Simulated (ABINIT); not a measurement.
**Run report: ScF3, single-point calculation**

- system: ScF3 (Pm-3m, 4 atoms in the cell)
- method: Kohn-Sham DFT of a periodic cell, PBE-EpsX, SPMS NC PBE v1.0, no spin polarisation (ABINIT 10.8.3)

The structure derives from an entry of the Crystallography Open Database.

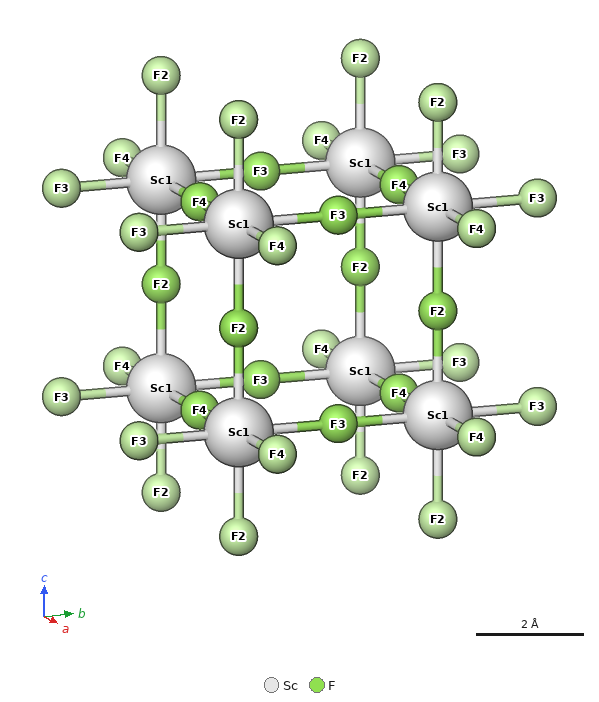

Figure 1. The structure as given in the input (ball-and-stick view of the cell of the calculation, seen slightly off an axis; neighbours outside the cell are drawn fainter; atoms are numbered from 1 in the order of the input). An atom can appear more than once, as a periodic image.

**The input**
```
pp_dirpath "./"
pseudos "21_Sc_11_2.4_2.5_pbe_n_v1.0.psp8, 09_F_7_1.5_1.5_pbe_n_v1.0.psp8"

acell 3*1.0 Angstrom
rprim
     4.0124500000     0.0000000000     0.0000000000
     0.0000000000     4.0124500000     0.0000000000
     0.0000000000     0.0000000000     4.0124500000
ntypat 2
znucl 21 9
natom 4
typat 1 2 2 2
xred
     0.0000000000     0.0000000000     0.0000000000
     0.0000000000     0.0000000000     0.5000000000
     0.0000000000     0.5000000000     0.0000000000
     0.5000000000     0.0000000000     0.0000000000

ecut 35.0

kptopt 1
ngkpt 3 3 3
nshiftk 1
shiftk 0.0 0.0 0.0

ixc 41
hyb_mixing 0.4511

nband 20
occopt 3
tsmear 0.05 eV

nstep 60
toldfe 1.0e-7

iomode 3
prtwf 0
prtden 0
prteig 0
prtebands 0
```

Run as:
```bash
mpirun --bind-to none -np 4 abinit run.abi > log 2>&1
```

**Output**
```
.Version 10.8.3 of ABINIT
 Symmetries : space group Pm -3 m (#221); Bravais cP (primitive cubic)
================================================================================
 Values of the parameters that define the memory need of the present run
     intxc =       0    ionmov =       0      iscf =       7    lmnmax =       6
     lnmax =       6     mgfft =      45  mpssoang =       3    mqgrid =    3001
     natom =       4  nloc_mem =       1    nspden =       1   nspinor =       1
    nsppol =       1      nsym =      48    n1xccc =    2501    ntypat =       2
    occopt =       3   xclevel =       2
       mpw =        4337          nfft =       91125          nkpt =           4
================================================================================
================================================================================

--------------------------------------------------------------------------------
------------- Echo of variables that govern the present computation ------------
--------------------------------------------------------------------------------
 -outvars: echo values of preprocessed input variables --------
            acell      1.8897261259E+00  1.8897261259E+00  1.8897261259E+00 Bohr
              amu      4.49559100E+01  1.89984032E+01
             ecut      3.50000000E+01 Hartree
   hyb_mixing          4.5110000000E-01
              ixc          41
         kptrlatt        3    0    0      0    3    0      0    0    3
          kptrlen      2.27472948E+01
            natom           4
            nband          20
          nbandhf          20
            ngfft          45      45      45
             nkpt           4
           nkpthf          27
            nstep          60
             nsym          48
           ntypat           2
           occopt           3
           prtden           0
        prtebands           0
           prteig           0
            prtwf           0
            rprim      4.0124500000E+00  0.0000000000E+00  0.0000000000E+00
                       0.0000000000E+00  4.0124500000E+00  0.0000000000E+00
                       0.0000000000E+00  0.0000000000E+00  4.0124500000E+00
          spgroup         221
           toldfe      1.00000000E-07 Hartree
           tsmear      1.83746611E-03 Hartree
            typat      1  2  2  2
          usefock           1
           xangst      0.0000000000E+00  0.0000000000E+00  0.0000000000E+00
                       0.0000000000E+00  0.0000000000E+00  2.0062250000E+00
                       0.0000000000E+00  2.0062250000E+00  0.0000000000E+00
                       2.0062250000E+00  0.0000000000E+00  0.0000000000E+00
            xcart      0.0000000000E+00  0.0000000000E+00  0.0000000000E+00
                       0.0000000000E+00  0.0000000000E+00  3.7912157969E+00
                       0.0000000000E+00  3.7912157969E+00  0.0000000000E+00
                       3.7912157969E+00  0.0000000000E+00  0.0000000000E+00
             xred      0.0000000000E+00  0.0000000000E+00  0.0000000000E+00
                       0.0000000000E+00  0.0000000000E+00  5.0000000000E-01
                       0.0000000000E+00  5.0000000000E-01  0.0000000000E+00
                       5.0000000000E-01  0.0000000000E+00  0.0000000000E+00
            znucl       21.00000    9.00000

================================================================================

 chkinp: Checking input parameters for consistency.

================================================================================
== DATASET  1 ==================================================================

--- !DatasetInfo
iteration_state: {dtset: 1, }
dimensions: {natom: 4, nkpt: 4, mband: 20, nsppol: 1, nspinor: 1, nspden: 1, mpw: 4337, }
cutoff_energies: {ecut:  35.0, pawecutdg:  -1.0, }
electrons: {nelect:   3.20000000E+01, charge:   0.00000000E+00, occopt:   3.00000000E+00, tsmear:   1.83746611E-03, }
meta: {optdriver: 0, ionmov: 0, optcell: 0, iscf: 7, paral_kgb: 0, }
...

 Exchange-correlation functional for the present dataset will be:
  PBE0 with alpha=0.25

 Real(R)+Recip(G) space primitive vectors, cartesian coordinates (Bohr,Bohr^-1):
 R(1)=  7.5824316  0.0000000  0.0000000  G(1)=  0.1318838  0.0000000  0.0000000
 R(2)=  0.0000000  7.5824316  0.0000000  G(2)=  0.0000000  0.1318838  0.0000000
 R(3)=  0.0000000  0.0000000  7.5824316  G(3)=  0.0000000  0.0000000  0.1318838
 Unit cell volume ucvol=  4.3593878E+02 bohr^3
 Angles (23,13,12)=  9.00000000E+01  9.00000000E+01  9.00000000E+01 degrees

 getcut: wavevector=  0.0000  0.0000  0.0000  ngfft=  45  45  45
         ecut(hartree)=     35.000   => boxcut(ratio)=   2.17894

--- Pseudopotential description ------------------------------------------------
- pspini: atom type   1  psp file is ./21_Sc_11_2.4_2.5_pbe_n_v1.0.psp8
    8   11    2    4       600   0.00000      pspcod,pspxc,lmax,lloc,mmax,r2well
    5.99000000000000    5.00000000000000    0.00000000000000   rchrg,fchrg,qchrg
     nproj     2     2     2
     extension_switch     1

- pspini: atom type   2  psp file is ./09_F_7_1.5_1.5_pbe_n_v1.0.psp8
    8   11    2    4       600   0.00000      pspcod,pspxc,lmax,lloc,mmax,r2well
    5.99000000000000    2.50000000000000    0.00000000000000   rchrg,fchrg,qchrg
     nproj     2     2     1
     extension_switch     1

   7.00459916E+02                                ecore*ucvol(ha*bohr**3)
--------------------------------------------------------------------------------

================================================================================

--- !BeginCycle
iteration_state: {dtset: 1, }
solver: {iscf: 7, nstep: 60, nline: 4, wfoptalg: 0, }
tolerances: {toldfe: 1.00E-07, }
...

     iter   Etot(hartree)      deltaE(h)  residm     vres2
 ETOT  1  -113.21582403155    -1.132E+02 7.675E-02 5.720E+02
 ETOT  2  -121.61133828108    -8.396E+00 8.404E-03 1.994E+03
 ETOT  3  -121.95678147947    -3.454E-01 8.024E-03 1.456E+03
 ETOT  4  -122.16595621417    -2.092E-01 1.730E-03 6.775E+02
 ETOT  5  -122.39947502507    -2.335E-01 8.346E-03 1.555E+01
 ETOT  6  -122.44051950907    -4.104E-02 1.449E-03 3.095E+01
 ETOT  7  -122.44596001900    -5.441E-03 8.521E-04 1.433E+01
 ETOT  8  -122.44681322477    -8.532E-04 3.786E-04 1.314E+01
 ETOT  9  -122.45019522693    -3.382E-03 1.951E-04 8.275E-01
 ETOT 10  -122.45104088215    -8.457E-04 1.021E-04 6.441E-02
 ETOT 11  -122.45105788351    -1.700E-05 3.708E-05 3.925E-01
 ETOT 12  -122.45037488564     6.830E-04 1.858E-05 2.589E+00
 ETOT 13  -122.45102841735    -6.535E-04 1.410E-05 7.672E-02
 ETOT 14  -122.45115940684    -1.310E-04 2.166E-06 9.586E-03
 ETOT 15  -122.45117454018    -1.513E-05 6.480E-07 1.578E-03
 ETOT 16  -122.45117618083    -1.641E-06 5.527E-07 1.357E-03
 ETOT 17  -122.45117665075    -4.699E-07 5.750E-07 6.443E-04
 ETOT 18  -122.45117665226    -1.512E-09 3.728E-07 5.789E-04
 ETOT 19  -122.45117652268     1.296E-07 4.737E-07 9.831E-04
 ETOT 20  -122.45117580061     7.221E-07 3.928E-07 3.342E-03
 ETOT 21  -122.45117661271    -8.121E-07 3.627E-07 2.271E-04
 ETOT 22  -122.45117682360    -2.109E-07 2.915E-07 1.845E-06
 ETOT 23  -122.45117685288    -2.928E-08 3.432E-07 4.872E-07
 ETOT 24  -122.45117685375    -8.733E-10 2.744E-07 2.846E-06

 At SCF step   24, etot is converged :
  for the second time, diff in etot=  8.733E-10 < toldfe=  1.000E-07

 Cartesian components of stress tensor (hartree/bohr^3)
  sigma(1 1)=  2.35772179E-05  sigma(3 2)=  0.00000000E+00
  sigma(2 2)=  2.35772179E-05  sigma(3 1)=  0.00000000E+00
  sigma(3 3)=  2.35772179E-05  sigma(2 1)=  0.00000000E+00

--- !ResultsGS
iteration_state: {dtset: 1, }
comment   : Summary of ground state results
lattice_vectors:
- [  7.5824316,   0.0000000,   0.0000000, ]
- [  0.0000000,   7.5824316,   0.0000000, ]
- [  0.0000000,   0.0000000,   7.5824316, ]
lattice_lengths: [   7.58243,    7.58243,    7.58243, ]
lattice_angles: [ 90.000,  90.000,  90.000, ] # degrees, (23, 13, 12)
lattice_volume:   4.3593878E+02
convergence: {deltae: -8.733E-10, res2:  2.846E-06, residm:  2.744E-07, diffor: null, }
etotal    :  -1.22451177E+02
entropy   :   0.00000000E+00
fermie    :   1.41855583E-01
cartesian_stress_tensor: # hartree/bohr^3
- [  2.35772179E-05,   0.00000000E+00,   0.00000000E+00, ]
- [  0.00000000E+00,   2.35772179E-05,   0.00000000E+00, ]
- [  0.00000000E+00,   0.00000000E+00,   2.35772179E-05, ]
pressure_GPa:  -6.9367E-01
xred      :
- [  0.0000E+00,   0.0000E+00,   0.0000E+00, Sc]
- [  0.0000E+00,   0.0000E+00,   5.0000E-01,  F]
- [  0.0000E+00,   5.0000E-01,   0.0000E+00,  F]
- [  5.0000E-01,   0.0000E+00,   0.0000E+00,  F]
cartesian_forces: # hartree/bohr
- [ -0.00000000E+00,  -0.00000000E+00,  -0.00000000E+00, ]
- [ -0.00000000E+00,  -0.00000000E+00,  -0.00000000E+00, ]
- [ -0.00000000E+00,  -0.00000000E+00,  -0.00000000E+00, ]
- [ -0.00000000E+00,  -0.00000000E+00,  -0.00000000E+00, ]
force_length_stats: {min:   0.00000000E+00, max:   0.00000000E+00, mean:   0.00000000E+00, }
...

 Integrated electronic density in atomic spheres:
 ------------------------------------------------
 Atom  Sphere_radius  Integrated_density
    1        2.00000          8.21919400
    2        2.00000          7.16989079
    3        2.00000          7.16989079
    4        2.00000          7.16989079
================================================================================

 ----iterations are completed or convergence reached----

 Mean square residual over all n,k,spin=   40.665E-10; max=  27.442E-08
 reduced coordinates (array xred) for    4 atoms
       0.000000000000      0.000000000000      0.000000000000
       0.000000000000      0.000000000000      0.500000000000
       0.000000000000      0.500000000000      0.000000000000
       0.500000000000      0.000000000000      0.000000000000
 rms dE/dt=  0.0000E+00; max dE/dt=  0.0000E+00; dE/dt below (all hartree)
    1       0.000000000000      0.000000000000      0.000000000000
    2       0.000000000000      0.000000000000      0.000000000000
    3       0.000000000000      0.000000000000      0.000000000000
    4       0.000000000000      0.000000000000      0.000000000000

 cartesian coordinates (angstrom) at end:
    1      0.00000000000000     0.00000000000000     0.00000000000000
    2      0.00000000000000     0.00000000000000     2.00622500000000
    3      0.00000000000000     2.00622500000000     0.00000000000000
    4      2.00622500000000     0.00000000000000     0.00000000000000

 cartesian forces (hartree/bohr) at end:
    1     -0.00000000000000    -0.00000000000000    -0.00000000000000
    2     -0.00000000000000    -0.00000000000000    -0.00000000000000
    3     -0.00000000000000    -0.00000000000000    -0.00000000000000
    4     -0.00000000000000    -0.00000000000000    -0.00000000000000
 frms,max,avg= 0.0000000E+00 0.0000000E+00   0.000E+00  0.000E+00  0.000E+00 h/b

 cartesian forces (eV/Angstrom) at end:
    1     -0.00000000000000    -0.00000000000000    -0.00000000000000
    2     -0.00000000000000    -0.00000000000000    -0.00000000000000
    3     -0.00000000000000    -0.00000000000000    -0.00000000000000
    4     -0.00000000000000    -0.00000000000000    -0.00000000000000
 frms,max,avg= 0.0000000E+00 0.0000000E+00   0.000E+00  0.000E+00  0.000E+00 e/A
 length scales=  1.889726125908  1.889726125908  1.889726125908 bohr
              =  1.000000000000  1.000000000000  1.000000000000 angstroms
 Fermi (or HOMO) energy (hartree) =   0.14186   Average Vxc (hartree)=  -0.18231
 Eigenvalues (hartree) for nkpt=   4  k points:
 kpt#   1, nband= 20, wtk=  0.03704, kpt=  0.0000  0.0000  0.0000 (reduced coord)
  -2.06523   -1.16660   -1.16660   -1.16660   -1.04873   -1.03862   -1.03862   -0.26128
  -0.26128   -0.26128   -0.21704   -0.21704   -0.21704   -0.21320   -0.21320   -0.21320
   0.26393    0.26393    0.26393    0.28513
      occupation numbers for kpt#   1
   2.00000    2.00000    2.00000    2.00000    2.00000    2.00000    2.00000    2.00000
   2.00000    2.00000    2.00000    2.00000    2.00000    2.00000    2.00000    2.00000
   0.00000    0.00000    0.00000    0.00000
 prteigrs : prtvol=0 or 1, do not print more k-points.

--- !EnergyTerms
iteration_state     : {dtset: 1, }
comment             : Components of total free energy in Hartree
kinetic             :  6.43419994186475E+01
hartree             :  4.60882304521495E+01
xc                  : -1.62526739096290E+01
Ewald energy        : -6.43578361090907E+01
psp_core            :  1.60678506012683E+00
local_psp           : -1.50065361629059E+02
non_local_psp+x     : -3.81232013689858E+00
internal            : -1.22451176853754E+02
'-kT*entropy'       :  2.50589210949791E-15
total_energy        : -1.22451176853754E+02
...

--- !EnergyTermsDC
iteration_state     : {dtset: 1, }
comment             : '"Double-counting" decomposition of free energy'
band_energy         : -2.17716597104228E+01
Ewald energy        : -6.43578361090907E+01
psp_core            :  1.60678506012683E+00
xc_dc               : -3.79287765183453E+01
internal            : -1.22451487277732E+02
'-kT*entropy'       :  2.50589210949791E-15
total_energy_dc     : -1.22451487277732E+02
...

 Cartesian components of stress tensor (hartree/bohr^3)
  sigma(1 1)=  2.35772179E-05  sigma(3 2)=  0.00000000E+00
  sigma(2 2)=  2.35772179E-05  sigma(3 1)=  0.00000000E+00
  sigma(3 3)=  2.35772179E-05  sigma(2 1)=  0.00000000E+00

-Cartesian components of stress tensor (GPa)         [Pressure= -6.9367E-01 GPa]
- sigma(1 1)=  6.93665698E-01  sigma(3 2)=  0.00000000E+00
- sigma(2 2)=  6.93665698E-01  sigma(3 1)=  0.00000000E+00
- sigma(3 3)=  6.93665698E-01  sigma(2 1)=  0.00000000E+00

== END DATASET(S) ==============================================================
================================================================================

 -outvars: echo values of variables after computation  --------
            acell      1.8897261259E+00  1.8897261259E+00  1.8897261259E+00 Bohr
           etotal     -1.2245117685E+02
            fcart     -0.0000000000E+00 -0.0000000000E+00 -0.0000000000E+00
                      -0.0000000000E+00 -0.0000000000E+00 -0.0000000000E+00
                      -0.0000000000E+00 -0.0000000000E+00 -0.0000000000E+00
                      -0.0000000000E+00 -0.0000000000E+00 -0.0000000000E+00
            rprim      4.0124500000E+00  0.0000000000E+00  0.0000000000E+00
                       0.0000000000E+00  4.0124500000E+00  0.0000000000E+00
                       0.0000000000E+00  0.0000000000E+00  4.0124500000E+00
           strten      2.3577217871E-05  2.3577217871E-05  2.3577217871E-05
                       0.0000000000E+00  0.0000000000E+00  0.0000000000E+00
           xangst      0.0000000000E+00  0.0000000000E+00  0.0000000000E+00
                       0.0000000000E+00  0.0000000000E+00  2.0062250000E+00
                       0.0000000000E+00  2.0062250000E+00  0.0000000000E+00
                       2.0062250000E+00  0.0000000000E+00  0.0000000000E+00
             xred      0.0000000000E+00  0.0000000000E+00  0.0000000000E+00
                       0.0000000000E+00  0.0000000000E+00  5.0000000000E-01
                       0.0000000000E+00  5.0000000000E-01  0.0000000000E+00
                       5.0000000000E-01  0.0000000000E+00  0.0000000000E+00
 Calculation completed.
```

**Key numbers**

```json
{"quantity": "outcome", "value": "converged"}
{"quantity": "space group (tolerance 0.01 Å)", "value": "Pm-3m (221)"}
{"quantity": "electrons treated", "value": "32"}
{"quantity": "free energy", "value": "−3332.0663 eV"}
{"quantity": "Fermi energy", "value": "3.860 eV"}
{"quantity": "gap on the k-point mesh", "value": "12.61 eV"}
{"quantity": "pressure", "value": "−0.69 GPa"}
{"quantity": "largest force (length of the vector)", "value": "under 0.001 eV/Å"}
{"quantity": "hardware", "value": "4 threads of Intel Xeon (Sapphire Rapids), 16 GiB of memory available, shared host"}
{"quantity": "wall time", "value": "21 min (CPU time 85 min)"}
{"quantity": "peak memory", "value": "0.56 GiB"}
```

Points of doubt noted for this run: coarse exchange mesh; cutoff too low for stress.
